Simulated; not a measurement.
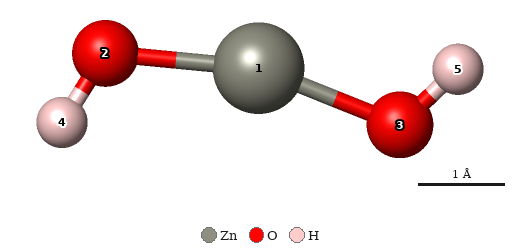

Figure 1. The structure as given in the input (ball-and-stick view, seen on its broad side; atoms are numbered from 1 in the order of the input). Sticks mark near contacts. Bond lengths as drawn: H–O 0.96 Å and O–Zn 1.79 to 1.80 Å.

Run report: ZnH2O2, geometry relaxation

ZnH2O2, computed with RKS PBE0-D4/def2-TZVP.

Figures and captions count atoms from 1; the log counts them from 0 in places.

### Input
```yaml
crystal:
  periodic: [false, false, false]
  atoms:
    - {symbol: Zn, position_ang: [-0.189240, -0.477274, -0.704561]}
    - {symbol: O, position_ang: [0.706434, -1.520973, 0.464142]}
    - {symbol: O, position_ang: [-1.200020, 0.103341, -2.059401]}
    - {symbol: H, position_ang: [0.748568, -2.456262, 0.260528]}
    - {symbol: H, position_ang: [-1.177242, 1.054537, -2.173998]}
basis:
  gaussian: {orbitals: def2-TZVP}
hamiltonian: {xc: pbe0, dispersion: d4}
relax: {f_tol: 0.005, max_steps: 200}
```

Run on 8 threads of AMD EPYC, 31 GiB of memory available, shared host.

Run as:
```bash
dft run in.yaml --threads 8 --pin off --events-out ev --progress --plain --max-ram 19148MiB
```

### Log
```
Functional definition: PBE0
  name "PBE0"
  cite "Adamo & Barone, J. Chem. Phys. 110, 6158 (1999) doi:10.1063/1.478522"
  cite "Perdew, Burke & Ernzerhof, Phys. Rev. Lett. 77, 3865 (1996) doi:10.1103/PhysRevLett.77.3865"
  parent pbe
  parameter a = 0.25
  parameter kappa = 0.804
  parameter beta = 0.06672455060314922
  exchange = (1 - a)*pbe_x(kappa = kappa, mu = beta*pi^2/3) + a*exact_x
  correlation = pbe_c(beta = beta)
931 factors; their error is unknown
mean field evaluation 1: about -52525.8654 eV, gradient 8.7e1 eV
mean field evaluation 2: about -52475.5178 eV, gradient 1.8e2 eV
mean field evaluation 4: about -52537.6725 eV, gradient 1.0e1 eV
mean field evaluation 8: about -52537.8221 eV, gradient 4.6e-2 eV
mean field evaluation 16: about -52537.9125 eV, gradient 2.7e-5 eV
mean field -52537.91253156 eV, -1930.7326740588 hartree, gradient 2.7e-5 eV, S^2 0.000000; 0 other end points of the search recorded, 0 dependent functions left out
the calculation of the forces begins
reference -52537.91256254 eV, -1930.7326751972 hartree; 24, 24 occupied and 98, 98 virtual orbitals, 931 factors
relax step   1: F+E_penalty+E_count = -52537.95573171 eV  Δ(F+E_penalty+E_count) = +0.000e0 eV  max|allowed force component| = 1.035e0 eV/Å  Δτ_max = 0.0000 Å  (26 SCF iters, accepted)
these checks for a lower state are left out or cut short: starts, cluster_reference, orbital_swaps, neighbouring_geometries, increment
931 factors; their error is unknown
mean field -52537.98270492 eV, -1930.7352528820 hartree, gradient 8.9e-6 eV, S^2 0.000000; 0 other end points of the search recorded, 0 dependent functions left out
the calculation of the forces begins
reference -52537.98273602 eV, -1930.7352540250 hartree; 24, 24 occupied and 98, 98 virtual orbitals, 931 factors
relax step   2: F+E_penalty+E_count = -52538.02590880 eV  Δ(F+E_penalty+E_count) = -7.018e-2 eV  max|allowed force component| = 4.980e-1 eV/Å  Δτ_max = 0.0950 Å  (31 SCF iters, accepted)
these checks for a lower state are left out or cut short: starts, cluster_reference, orbital_swaps, neighbouring_geometries, increment
931 factors; their error is unknown
mean field -52538.02304646 eV, -1930.7367354063 hartree, gradient 1.3e-5 eV, S^2 0.000000; 0 other end points of the search recorded, 0 dependent functions left out
the calculation of the forces begins
reference -52538.02307762 eV, -1930.7367365516 hartree; 24, 24 occupied and 98, 98 virtual orbitals, 931 factors
relax step   3: F+E_penalty+E_count = -52538.06661692 eV  Δ(F+E_penalty+E_count) = -4.071e-2 eV  max|allowed force component| = 4.024e-1 eV/Å  Δτ_max = 0.1999 Å  (34 SCF iters, accepted)
these checks for a lower state are left out or cut short: starts, cluster_reference, orbital_swaps, neighbouring_geometries, increment
931 factors; their error is unknown
mean field evaluation 32: about -52537.5933 eV, gradient 1.2e1 eV
mean field -52538.02878693 eV, -1930.7369463645 hartree, gradient 1.3e-5 eV, S^2 0.000000; 0 other end points of the search recorded, 0 dependent functions left out
the calculation of the forces begins
reference -52538.02881824 eV, -1930.7369475153 hartree; 24, 24 occupied and 98, 98 virtual orbitals, 931 factors
relax step   4: F+E_penalty+E_count = -52538.07224318 eV  Δ(F+E_penalty+E_count) = -5.626e-3 eV  max|allowed force component| = 2.258e-1 eV/Å  Δτ_max = 0.1121 Å  (35 SCF iters, accepted)
these checks for a lower state are left out or cut short: starts, cluster_reference, orbital_swaps, neighbouring_geometries, increment
931 factors; their error is unknown
mean field -52538.03036737 eV, -1930.7370044450 hartree, gradient 9.0e-6 eV, S^2 0.000000; 0 other end points of the search recorded, 0 dependent functions left out
the calculation of the forces begins
reference -52538.03039866 eV, -1930.7370055946 hartree; 24, 24 occupied and 98, 98 virtual orbitals, 931 factors
relax step   5: F+E_penalty+E_count = -52538.07384520 eV  Δ(F+E_penalty+E_count) = -1.602e-3 eV  max|allowed force component| = 3.960e-2 eV/Å  Δτ_max = 0.0519 Å  (30 SCF iters, accepted)
these checks for a lower state are left out or cut short: starts, cluster_reference, orbital_swaps, neighbouring_geometries, increment
931 factors; their error is unknown
mean field -52538.03037569 eV, -1930.7370047507 hartree, gradient 1.3e-5 eV, S^2 0.000000; 0 other end points of the search recorded, 0 dependent functions left out
the calculation of the forces begins
reference -52538.03040698 eV, -1930.7370059003 hartree; 24, 24 occupied and 98, 98 virtual orbitals, 931 factors
relax step   6: F+E_penalty+E_count = -52538.07385388 eV  Δ(F+E_penalty+E_count) = -8.678e-6 eV  max|allowed force component| = 3.904e-2 eV/Å  Δτ_max = 0.0047 Å  (30 SCF iters, accepted)
these checks for a lower state are left out or cut short: starts, cluster_reference, orbital_swaps, neighbouring_geometries, increment
931 factors; their error is unknown
mean field -52537.90337552 eV, -1930.7323375806 hartree, gradient 1.2e-5 eV, S^2 0.000000; 0 other end points of the search recorded, 0 dependent functions left out
the calculation of the forces begins
reference -52537.90340700 eV, -1930.7323387372 hartree; 24, 24 occupied and 98, 98 virtual orbitals, 931 factors
relax step   7: F+E_penalty+E_count = -52537.94679754 eV  Δ(F+E_penalty+E_count) = +1.271e-1 eV  max|allowed force component| = 2.260e0 eV/Å  Δτ_max = 0.1953 Å  (37 SCF iters, rejected (line search))
these checks for a lower state are left out or cut short: starts, cluster_reference, orbital_swaps, neighbouring_geometries, increment
931 factors; their error is unknown
mean field evaluation 64: about -52538.0287 eV, gradient 2.6e-1 eV
mean field -52538.02877879 eV, -1930.7369460657 hartree, gradient 9.8e-6 eV, S^2 0.000000; 0 other end points of the search recorded, 0 dependent functions left out
the calculation of the forces begins
reference -52538.02881016 eV, -1930.7369472183 hartree; 24, 24 occupied and 98, 98 virtual orbitals, 931 factors
relax step   8: F+E_penalty+E_count = -52538.07224602 eV  Δ(F+E_penalty+E_count) = +1.608e-3 eV  max|allowed force component| = 2.965e-1 eV/Å  Δτ_max = 0.0685 Å  (30 SCF iters, rejected (line search))
these checks for a lower state are left out or cut short: starts, cluster_reference, orbital_swaps, neighbouring_geometries, increment
931 factors; their error is unknown
mean field -52538.03053462 eV, -1930.7370105913 hartree, gradient 1.3e-5 eV, S^2 0.000000; 0 other end points of the search recorded, 0 dependent functions left out
the calculation of the forces begins
reference -52538.03056592 eV, -1930.7370117416 hartree; 24, 24 occupied and 98, 98 virtual orbitals, 931 factors
relax step   9: F+E_penalty+E_count = -52538.07400367 eV  Δ(F+E_penalty+E_count) = -1.498e-4 eV  max|allowed force component| = 2.864e-2 eV/Å  Δτ_max = 0.0121 Å  (29 SCF iters, accepted)
these checks for a lower state are left out or cut short: starts, cluster_reference, orbital_swaps, neighbouring_geometries, increment
931 factors; their error is unknown
mean field -52538.02994953 eV, -1930.7369890894 hartree, gradient 2.0e-5 eV, S^2 0.000000; 0 other end points of the search recorded, 0 dependent functions left out
the calculation of the forces begins
reference -52538.02998088 eV, -1930.7369902418 hartree; 24, 24 occupied and 98, 98 virtual orbitals, 931 factors
relax step  10: F+E_penalty+E_count = -52538.07341552 eV  Δ(F+E_penalty+E_count) = +5.881e-4 eV  max|allowed force component| = 1.932e-1 eV/Å  Δτ_max = 0.0530 Å  (30 SCF iters, rejected (line search))
these checks for a lower state are left out or cut short: starts, cluster_reference, orbital_swaps, neighbouring_geometries, increment
931 factors; their error is unknown
mean field -52538.03055916 eV, -1930.7370114928 hartree, gradient 1.3e-5 eV, S^2 0.000000; 0 other end points of the search recorded, 0 dependent functions left out
the calculation of the forces begins
reference -52538.03059049 eV, -1930.7370126444 hartree; 24, 24 occupied and 98, 98 virtual orbitals, 931 factors
relax step  11: F+E_penalty+E_count = -52538.07402423 eV  Δ(F+E_penalty+E_count) = -2.056e-5 eV  max|allowed force component| = 6.239e-2 eV/Å  Δτ_max = 0.0255 Å  (30 SCF iters, accepted)
these checks for a lower state are left out or cut short: starts, cluster_reference, orbital_swaps, neighbouring_geometries, increment
931 factors; their error is unknown
mean field evaluation 96: about -52538.0306 eV, gradient 1.3e-5 eV
mean field -52538.03062281 eV, -1930.7370138321 hartree, gradient 1.3e-5 eV, S^2 0.000000; 0 other end points of the search recorded, 0 dependent functions left out
the calculation of the forces begins
reference -52538.03065414 eV, -1930.7370149835 hartree; 24, 24 occupied and 98, 98 virtual orbitals, 931 factors
relax step  12: F+E_penalty+E_count = -52538.07409349 eV  Δ(F+E_penalty+E_count) = -6.926e-5 eV  max|allowed force component| = 2.526e-3 eV/Å  Δτ_max = 0.0055 Å  (30 SCF iters, accepted)
```

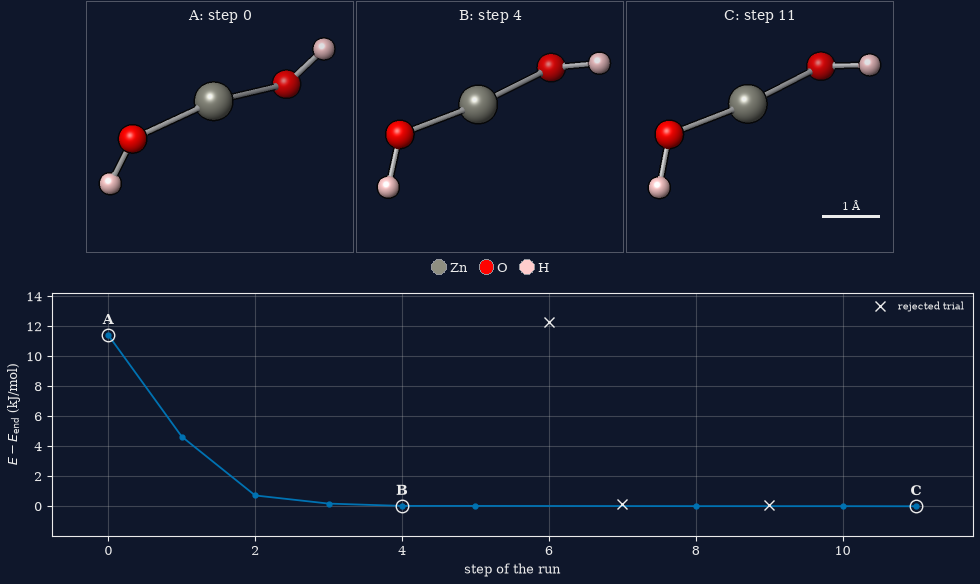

Figure 2. Frames of the relaxation (ball-and-stick view, seen at a tilt) above the curves, on which the letters mark them (the first geometry is step 0 here and step 1 in the log).

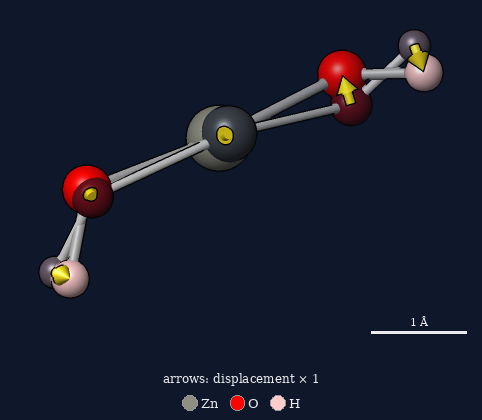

Figure 3. Start (faint) and end (solid) with the displacements as yellow arrows, at true length (ball-and-stick view, seen at a tilt). The two geometries are laid on each other by the best rigid fit. The atom that moves furthest after the best rigid fit is O3 (0.33 Å). Largest moves by element: O 0.33 Å, H 0.32 Å, Zn 0.23 Å. Among the contacts that change: Zn1–O2 1.805 → 1.766 Å, Zn1–O3 1.787 → 1.766 Å. Among the angles that change: O2–Zn1–O3 163.6° → 174.6°. After 11 geometry steps the energy has fallen by 11.4 kJ/mol. The largest force component goes from 1 to 0.0025 eV/Å. The line search rejected the trial steps at points 6, 7, 9 (counted from 0) and went back. (Atoms are counted from 1 in the order of the input.)

```
931 factors; their error is unknown
mean field -52538.03062281 eV, -1930.7370138321 hartree, gradient 1.3e-5 eV, S^2 0.000000; 1 other end points of the search recorded, 0 dependent functions left out
the calculation of the forces begins
reference -52538.03065414 eV, -1930.7370149835 hartree; 24, 24 occupied and 98, 98 virtual orbitals, 931 factors
Total energy: -52538.07412482 eV, -1930.7386125016 hartree
Atom 0 at    -0.358066    -0.656054    -0.733189 Å, force     0.000676    -0.000426    -0.000757 eV/Å
Atom 1 at     0.511768    -1.561817     0.507893 Å, force     0.001841    -0.002401    -0.000145 eV/Å
Atom 2 at    -1.358491     0.252031    -1.869722 Å, force    -0.000437     0.002439    -0.001692 eV/Å
Atom 3 at     1.009920    -2.314768     0.185237 Å, force    -0.001697     0.002526     0.000886 eV/Å
Atom 4 at    -0.916632     0.983977    -2.303510 Å, force    -0.000384    -0.002138     0.001707 eV/Å
Dipole moment:     0.321784    -0.006939    -0.258750 e Å
```

### Trajectory as extended XYZ (Å, eV, eV/Å), 12 frames, from step=1 to step=12
```
5
Properties=species:S:1:pos:R:3:forces:R:3 step=1 energy=-52537.95573
Zn   -0.1892   -0.4773   -0.7046    0.0676  -1.0352  -0.0481
O     0.7064   -1.5210    0.4641   -0.2056   0.7483  -0.1385
O    -1.2000    0.1033   -2.0594    0.3062   0.1710   0.4563
H     0.7486   -2.4563    0.2605   -0.0945   0.0434  -0.1656
H    -1.1772    1.0545   -2.1740   -0.0737   0.0725  -0.1040
5
Properties=species:S:1:pos:R:3:forces:R:3 step=2 energy=-52538.02591
Zn   -0.2150   -0.5577   -0.7480   -0.0297  -0.4980  -0.0764
O     0.6977   -1.5010    0.4685   -0.1716   0.4233  -0.1634
O    -1.2256    0.1242   -2.0504    0.2667   0.1593   0.3377
H     0.7749   -2.4376    0.2788   -0.0306   0.0211  -0.0723
H    -1.1435    1.0754   -2.1623   -0.0347  -0.1057  -0.0256
5
Properties=species:S:1:pos:R:3:forces:R:3 step=3 energy=-52538.06662
Zn   -0.3170   -0.6400   -0.7489    0.0399  -0.0665  -0.0397
O     0.5752   -1.5203    0.4832    0.1758  -0.2515   0.1367
O    -1.3283    0.2069   -1.9092   -0.0285   0.4024  -0.2500
H     0.9394   -2.3749    0.2314   -0.1043   0.2284   0.0002
H    -0.9808    1.0316   -2.2698   -0.0830  -0.3129   0.1528
5
Properties=species:S:1:pos:R:3:forces:R:3 step=4 energy=-52538.07224
Zn   -0.3489   -0.6498   -0.7336   -0.0092  -0.0162   0.0167
O     0.4981   -1.5792    0.5066   -0.0482   0.0957   0.0261
O    -1.3612    0.2777   -1.8433   -0.1425  -0.2258   0.1465
H     1.0232   -2.3134    0.1893    0.0420  -0.0655  -0.0502
H    -0.9227    0.9680   -2.3323    0.1579   0.2118  -0.1391
5
Properties=species:S:1:pos:R:3:forces:R:3 step=5 energy=-52538.07384
Zn   -0.3469   -0.6543   -0.7397   -0.0050   0.0018  -0.0080
O     0.5323   -1.5472    0.5028   -0.0101   0.0227   0.0314
O    -1.3543    0.2411   -1.8794    0.0077   0.0396  -0.0232
H     0.9881   -2.3321    0.1964    0.0191  -0.0276  -0.0190
H    -0.9307    0.9959   -2.2934   -0.0117  -0.0365   0.0187
5
Properties=species:S:1:pos:R:3:forces:R:3 step=6 energy=-52538.07385
Zn   -0.3464   -0.6531   -0.7387   -0.0052   0.0018  -0.0077
O     0.5358   -1.5457    0.5019   -0.0096   0.0226   0.0312
O    -1.3560    0.2434   -1.8757    0.0076   0.0390  -0.0233
H     0.9852   -2.3343    0.1958    0.0189  -0.0278  -0.0186
H    -0.9301    0.9930   -2.2966   -0.0117  -0.0355   0.0185
5
Properties=species:S:1:pos:R:3:forces:R:3 step=7 energy=-52537.94680 accepted=F
Zn   -0.3861   -0.6821   -0.7400   -0.0784   0.0538   0.0684
O     0.3739   -1.6486    0.5381    2.2605  -1.6569  -1.1941
O    -1.3549    0.2827   -1.8639   -0.0068  -0.1763   0.0816
H     1.1446   -2.2304    0.1724   -2.2561   1.6815   1.0928
H    -0.8889    0.9818   -2.3198    0.0808   0.0979  -0.0487
5
Properties=species:S:1:pos:R:3:forces:R:3 step=8 energy=-52538.07225 accepted=F
Zn   -0.3453   -0.6386   -0.7237   -0.0064  -0.0040   0.0081
O     0.5654   -1.5362    0.4941    0.0222  -0.0414  -0.0195
O    -1.3787    0.2801   -1.8225    0.2117   0.2965  -0.2311
H     0.9631   -2.3521    0.1827   -0.0202   0.0429   0.0156
H    -0.9159    0.9502   -2.3439   -0.2072  -0.2940   0.2269
5
Properties=species:S:1:pos:R:3:forces:R:3 step=9 energy=-52538.07400
Zn   -0.3511   -0.6546   -0.7367   -0.0014   0.0044  -0.0032
O     0.5276   -1.5515    0.5044   -0.0186   0.0286   0.0167
O    -1.3575    0.2481   -1.8724   -0.0028   0.0014  -0.0005
H     0.9943   -2.3275    0.1918    0.0189  -0.0285  -0.0161
H    -0.9249    0.9889   -2.3004    0.0038  -0.0059   0.0031
5
Properties=species:S:1:pos:R:3:forces:R:3 step=10 energy=-52538.07342 accepted=F
Zn   -0.3637   -0.6652   -0.7391   -0.0054   0.0034   0.0026
O     0.4823   -1.5770    0.5145    0.1507  -0.1929  -0.0942
O    -1.3494    0.2408   -1.8905    0.0049  -0.0012  -0.0007
H     1.0360   -2.2949    0.1875   -0.1497   0.1932   0.0899
H    -0.9167    0.9996   -2.2857   -0.0006  -0.0026   0.0024
5
Properties=species:S:1:pos:R:3:forces:R:3 step=11 energy=-52538.07402
Zn   -0.3585   -0.6573   -0.7345   -0.0004  -0.0019   0.0023
O     0.5071   -1.5639    0.5096    0.0388  -0.0576  -0.0325
O    -1.3567    0.2496   -1.8743   -0.0079  -0.0210   0.0138
H     1.0140   -2.3124    0.1858   -0.0421   0.0624   0.0266
H    -0.9175    0.9873   -2.2998    0.0116   0.0181  -0.0102
5
Properties=species:S:1:pos:R:3:forces:R:3 step=12 energy=-52538.07409
Zn   -0.3581   -0.6561   -0.7332    0.0007  -0.0004  -0.0008
O     0.5118   -1.5618    0.5079    0.0018  -0.0024  -0.0001
O    -1.3585    0.2520   -1.8697   -0.0004   0.0024  -0.0017
H     1.0099   -2.3148    0.1852   -0.0017   0.0025   0.0009
H    -0.9166    0.9840   -2.3035   -0.0004  -0.0021   0.0017
```

### Summary

| quantity | value |
| --- | --- |
| outcome | converged |
| total energy | −52538.0741 eV |
| mean-field energy | −52538.0307 eV |
| dispersion energy | −0.0435 eV |
| SCF solution under orbital rotations | stable |
| largest force (length of the vector) at the end | 0.003 eV/Å |
| dipole moment | 1.98 D |
| wall time | 13 s (CPU time 80 s) |
| peak memory | 0.48 GiB |
